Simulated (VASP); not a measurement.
**Geometry relaxation, with input and output: BAs (part 1 of 2)**

- system: BAs (F-43m, 2 atoms in the cell)
- method: Kohn-Sham DFT of a periodic cell, LDA, VASP PAW LDA potentials, recommended, no spin polarisation (VASP 6.6.1)

The structure derives from an entry of the Crystallography Open Database.

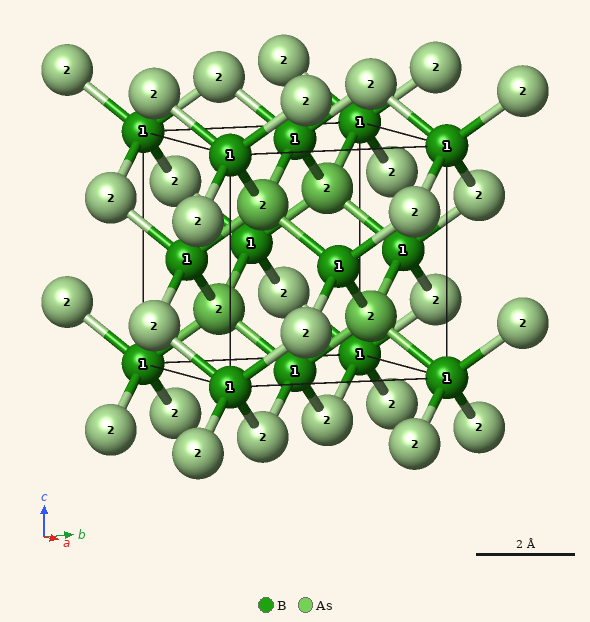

*The input geometry (ball-and-stick view of the cell 4 times as large as that of the calculation, set on its symmetry axes, seen slightly off an axis; neighbours outside the cell are drawn fainter; atoms are numbered from 1 in the order of the input).*

Near neighbours in the crystal (not all of them lie inside the picture): B has 4 As at 2.07 Å; As has 4 B at 2.07 Å.

INCAR
```
PREC = Accurate
ENCUT = 300
EDIFF = 1E-6
ISMEAR = 0
SIGMA = 0.02
LREAL = F
LASPH = T
NELM = 80
ALGO = Fast
ISIF = 3
LWAVE = F
LCHARG = F
IBRION = 2
NSW = 60
EDIFFG = -0.01
```

KPOINTS
```
Automatic mesh
0
Gamma
  5 5 5
```

POSCAR
```
BAs
1.0
    0.0000000000      2.3885000000      2.3885000000
    2.3885000000      0.0000000000      2.3885000000
    2.3885000000      2.3885000000      0.0000000000
B As
1 1
Direct
    0.0000000000      0.0000000000      0.0000000000
    0.7500000000      0.7500000000      0.7500000000
```

Run as:
```bash
cat potpaw_LDA.64/B/POTCAR potpaw_LDA.64/As/POTCAR > POTCAR
mpirun -np 1 vasp_std > vasp.out
```

OSZICAR
```
N       E                     dE             d eps       ncg     rms          rms(c)
DAV:   1     0.644527705475E+01    0.64453E+01   -0.28273E+03   160   0.569E+02
DAV:   2    -0.132686340826E+02   -0.19714E+02   -0.17659E+02   248   0.844E+01
DAV:   3    -0.135836616479E+02   -0.31503E+00   -0.31503E+00   160   0.148E+01
DAV:   4    -0.135843227164E+02   -0.66107E-03   -0.66107E-03   256   0.733E-01
DAV:   5    -0.135843227693E+02   -0.52947E-07   -0.52947E-07   160   0.587E-03    0.507E+00
RMM:   6    -0.129461045645E+02    0.63822E+00   -0.59723E-01   160   0.496E+00    0.236E+00
RMM:   7    -0.128655244166E+02    0.80580E-01   -0.18067E-01   160   0.289E+00    0.928E-01
RMM:   8    -0.128523765381E+02    0.13148E-01   -0.27222E-02   160   0.130E+00    0.136E-01
RMM:   9    -0.128519783504E+02    0.39819E-03   -0.40774E-03   160   0.508E-01    0.760E-02
RMM:  10    -0.128518755235E+02    0.10283E-03   -0.31173E-04   160   0.162E-01    0.567E-02
RMM:  11    -0.128518463244E+02    0.29199E-04   -0.23993E-04   160   0.111E-01    0.190E-02
RMM:  12    -0.128518251832E+02    0.21141E-04   -0.31348E-05   160   0.426E-02    0.170E-03
RMM:  13    -0.128518253940E+02   -0.21071E-06   -0.20295E-06   125   0.128E-02
   1 F= -.12851825E+02 E0= -.12851825E+02  d E =-.128518E+02
       N       E                     dE             d eps       ncg     rms          rms(c)
DAV:   1    -0.128754784592E+02   -0.23653E-01   -0.62570E-01   192   0.573E+00    0.811E-01
RMM:   2    -0.128596654145E+02    0.15813E-01   -0.11953E-02   160   0.798E-01    0.373E-01
RMM:   3    -0.128548207857E+02    0.48446E-02   -0.82637E-03   160   0.613E-01    0.109E-01
RMM:   4    -0.128545025896E+02    0.31820E-03   -0.75728E-04   160   0.241E-01    0.909E-02
RMM:   5    -0.128544967009E+02    0.58887E-05   -0.58827E-05   160   0.634E-02    0.375E-03
RMM:   6    -0.128544961662E+02    0.53473E-06   -0.59113E-06   150   0.221E-02
   2 F= -.12854496E+02 E0= -.12854496E+02  d E =-.267077E-02
       N       E                     dE             d eps       ncg     rms          rms(c)
DAV:   1    -0.128639553383E+02   -0.94586E-02   -0.12190E-01   200   0.249E+00    0.359E-01
RMM:   2    -0.128607900340E+02    0.31653E-02   -0.24522E-03   160   0.360E-01    0.168E-01
RMM:   3    -0.128598397775E+02    0.95026E-03   -0.16112E-03   160   0.271E-01    0.433E-02
RMM:   4    -0.128597714671E+02    0.68310E-04   -0.15440E-04   160   0.108E-01    0.373E-02
RMM:   5    -0.128597699352E+02    0.15318E-05   -0.11653E-05   160   0.281E-02    0.345E-03
RMM:   6    -0.128597698500E+02    0.85260E-07   -0.12752E-06   119   0.101E-02
   3 F= -.12859770E+02 E0= -.12859770E+02  d E =-.794446E-02
```

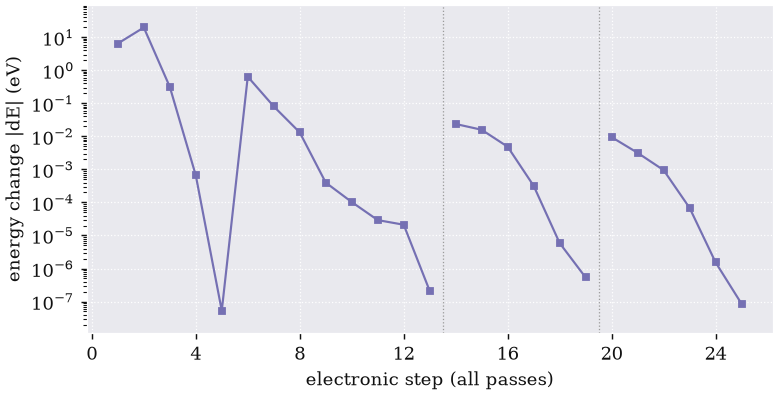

*Convergence of the self-consistent field: energy change |dE| against the electronic step. Each stretch between dotted lines is the SCF of one geometry step of a relaxation.*

The 3 ionic steps take 6 to 13 electronic steps each. The density is held fixed in the first few steps, and dE rises again when its update begins.

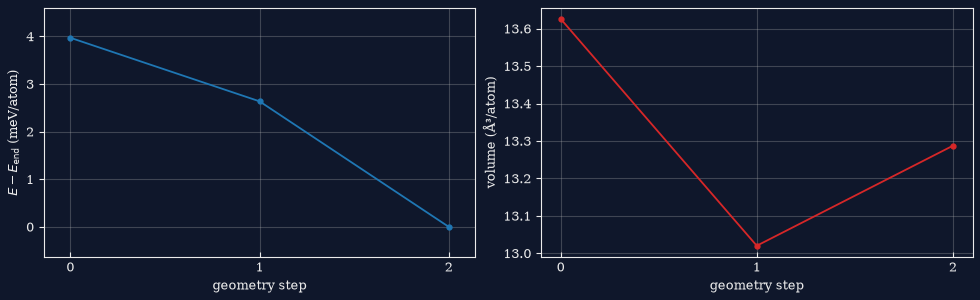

*Progress of the relaxation, step by step (steps are counted from 0).*

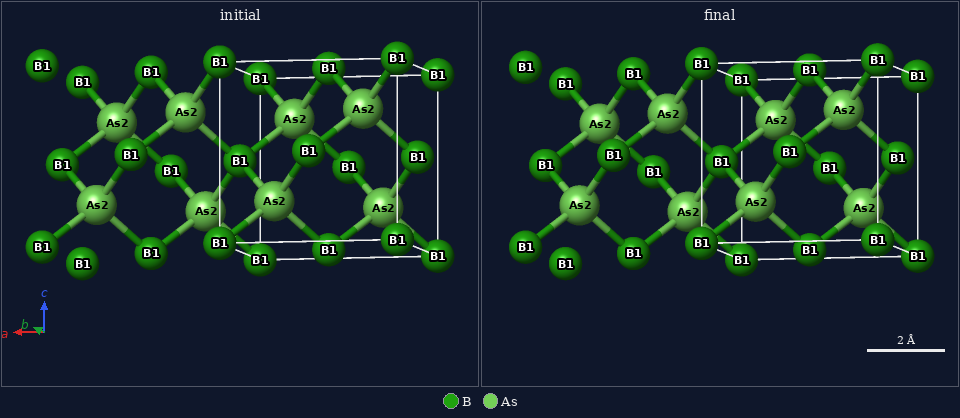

*Before (left) and after (right) the relaxation, at one scale (ball-and-stick view of the cell 4 times as large as that of the calculation, set on its symmetry axes, repeated 2 × 1 × 1, seen at an oblique angle).*

No atom moves by more than 0.005 Å relative to the cell. The volume changes by −2.5 %, with a = b = c 4.777 → 4.737 Å (−0.8 %). Among the contacts that change: B1–As2 2.069 → 2.051 Å. The space group stays F-43m (No. 216). The energy falls by 4.0 meV per atom in 2 geometry steps. All forces vanish by symmetry, so only the cell relaxes. (Atoms are counted from 1 in the order of the input.)

Parts of OUTCAR
```
PREC = Accurate
   ENCUT = 300
   EDIFF = 1E-6
   ISMEAR = 0
   LREAL = F
   LASPH = T
   NELM = 80
   ISIF = 3
   IBRION = 2
   NSW = 60
   EDIFFG = -0.01

 ion  position               nearest neighbor table
   1  0.000  0.000  0.000-   2 2.07   2 2.07   2 2.07   2 2.07
   2  0.750  0.750  0.750-   1 2.07   1 2.07   1 2.07   1 2.07

  LATTYP: Found a face centered cubic cell.
 ALAT       =     4.7770000000

  Lattice vectors:

 A1 = (   0.0000000000,   2.3885000000,   2.3885000000)
 A2 = (   2.3885000000,   0.0000000000,   2.3885000000)
 A3 = (   2.3885000000,   2.3885000000,   0.0000000000)

Analysis of symmetry for initial positions (statically):
=====================================================================
 Subroutine PRICEL returns:
 Original cell was already a primitive cell.

 Routine SETGRP: Setting up the symmetry group for a
 face centered cubic supercell.

 Subroutine GETGRP returns: Found 24 space group operations
 (whereof 24 operations were pure point group operations)
 out of a pool of 48 trial point group operations.

The static configuration has the point symmetry T_d .

Analysis of symmetry for dynamics (positions and initial velocities):
=====================================================================
 Subroutine PRICEL returns:
 Original cell was already a primitive cell.

 Routine SETGRP: Setting up the symmetry group for a
 face centered cubic supercell.

 Subroutine GETGRP returns: Found 24 space group operations
 (whereof 24 operations were pure point group operations)
 out of a pool of 48 trial point group operations.

The dynamic configuration has the point symmetry T_d .

 Subroutine INISYM returns: Found 24 space group operations
 (whereof 24 operations are pure point group operations),
 and found     1 'primitive' translations

----------------------------------------------------------------------------------------

                                     Primitive cell

  volume of cell :      27.2525

  direct lattice vectors                    reciprocal lattice vectors
     0.000000000  2.388500000  2.388500000    -0.209336404  0.209336404  0.209336404
     2.388500000  0.000000000  2.388500000     0.209336404 -0.209336404  0.209336404
     2.388500000  2.388500000  0.000000000     0.209336404  0.209336404 -0.209336404

  length of vectors
     3.377849094  3.377849094  3.377849094     0.362581287  0.362581287  0.362581287

  position of ions in fractional coordinates (direct lattice)
     0.000000000  0.000000000  0.000000000
     0.750000000  0.750000000  0.750000000

  ion indices of the primitive-cell ions
   primitive index   ion index
                 1           1
                 2           2

----------------------------------------------------------------------------------------

 KPOINTS: Automatic mesh

Automatic generation of k-mesh.
 Grid dimensions read from file:
 generate k-points for:    5    5    5

 Generating k-lattice:

  Cartesian coordinates                     Fractional coordinates (reciprocal lattice)
    -0.041867281  0.041867281  0.041867281     0.200000000  0.000000000  0.000000000
     0.041867281 -0.041867281  0.041867281     0.000000000  0.200000000  0.000000000
     0.041867281  0.041867281 -0.041867281     0.000000000  0.000000000  0.200000000

  Length of vectors
     0.072516257  0.072516257  0.072516257

  Shift w.r.t. Gamma in fractional coordinates (k-lattice)
     0.000000000  0.000000000  0.000000000

 Subroutine IBZKPT returns following result:
 ===========================================

 Found     10 irreducible k-points:

 Following reciprocal coordinates:
            Coordinates               Weight
  0.000000  0.000000  0.000000      1.000000
  0.200000  0.000000  0.000000      8.000000
  0.400000  0.000000  0.000000      8.000000
  0.200000  0.200000  0.000000      6.000000
  0.400000  0.200000  0.000000     24.000000
 -0.400000  0.200000  0.000000     24.000000
 -0.200000  0.200000  0.000000     12.000000
  0.400000  0.400000  0.000000      6.000000
 -0.400000  0.400000  0.000000     12.000000
 -0.400000  0.400000  0.200000     24.000000
   k-points           NKPTS =     10   k-points in BZ     NKDIM =     10   number of bands    NBANDS=      8
   number of dos      NEDOS =    301   number of ions     NIONS =      2
   total plane-waves  NPLWV =   8000
   dimension x,y,z NGX =    20 NGY =   20 NGZ =   20
   dimension x,y,z NGXF=    40 NGYF=   40 NGZF=   40
   ions per type =               1   1
   NGX,Y,Z   is equivalent  to a cutoff of   9.84,  9.84,  9.84 a.u.
   NGXF,Y,Z  is equivalent  to a cutoff of  19.69, 19.69, 19.69 a.u.
 SYSTEM =  unknown system
   PREC   = accura    normal or accurate (medium, high low for compatibility)
   ISTART =      0    job   : 0-new  1-cont  2-samecut
   ICHARG =      2    charge: 1-file 2-atom 10-const
   ISPIN  =      1    spin polarized calculation?
   LNONCOLLINEAR =      F non collinear calculations
   LSORBIT =      F    spin-orbit coupling
   LASPH  =      T    aspherical Exc in radial PAW
   ENCUT  =  300.0 eV  22.05 Ry    4.70 a.u.   4.77  4.77  4.77*2*pi/ulx,y,z
   NELM   =     80;   NELMIN=  2; NELMDL= -5     # of ELM steps
   EDIFF  = 0.1E-05   stopping-criterion for ELM
   LREAL  =      F    real-space projection
   EDIFFG = -.1E-01   stopping-criterion for IOM
   NSW    =     60    number of steps for IOM
   IBRION =      2    ionic relax: 0-MD 1-quasi-New 2-CG
   NFREE  =      1    steps in history (QN), initial steepest desc. (CG)
   ISIF   =      3    stress and relaxation
   ISYM   =      2    0-nonsym 1-usesym 2-fastsym
   POTIM  = 0.5000    time-step for ionic-motion
   TEBEG  =    0.0;   TEEND  =   0.0 temperature during run
   PSTRESS=    0.0 pullay stress
   NELECT =       8.0000    total number of electrons
   NUPDOWN=      -1.0000    fix difference up-down
   EMIN   =  10.00;   EMAX   =-10.00  energy-range for DOS
   EFERMI =   0.00;   METHOD = LEGACY
   ISMEAR =     0;   SIGMA  =   0.02  broadening in eV -4-tet -1-fermi 0-gaus
   EFERMI_NEDOS =   21; number of points for ismear=-14 and -15
   IALGO  =     68    algorithm
   IMIX   =      4    mixing-type and parameters
     AMIX     =   0.40;   BMIX     =  1.00
     AMIX_MAG =   1.60;   BMIX_MAG =  1.00
  volume/ion in A,a.u.               =      13.63        91.95
  Fermi-wavevector in a.u.,A,eV,Ry     =   1.088018  2.056057 16.106360  1.183784
  Thomas-Fermi vector in A             =   2.224191
   LORBIT       =      0    0 simple, 1 ext, 2 COOP (PROOUT), +10 PAW based schemes
   GGA     = CA    functional components
   LHFCALC =     F    Hartree Fock is set to
```

The LDA cell relaxation behind this (2 atoms in its input) took 3.5 s on one MPI rank of Intel Xeon Platinum 8259CL (Skylake/Cascade Lake). The host was shared with other jobs, which can slow a run.
